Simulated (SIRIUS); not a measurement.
```
CELL_PARAMETERS angstrom
2.86336 -0.01151 -2.86512
-0.01732 2.89110 -2.87092
2.92427 2.94621 0.07243
ATOMIC_POSITIONS crystal
Se 0.25000 0.25000 0.25000
Mn 0.00000 0.00000 0.00000
```

Space group P1.

The calculation used SIRIUS Kohn-Sham DFT of a periodic cell, LDA, all-electron FP-LAPW (SIRIUS).

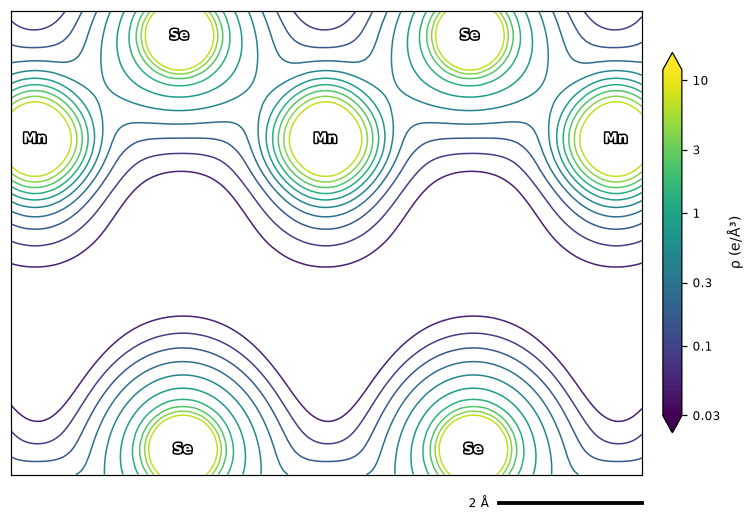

MnSe. Total electron density on the (101̄) plane of the conventional cell.

Read the bonding off the picture.

Answer.
- The plane passes through Se and Mn nuclei.
- Mn–Se (2.51 Å): ρ at the midpoint is about 0.44 e/Å³.
- Between the atoms the lowest density in this plane is 0.01 e/Å³.

Cost: the LDA band structure behind this (2 atoms in its input) took 3.5 min on one thread of AMD EPYC 9R45 (Zen 5). The host was shared, so the time is rough.
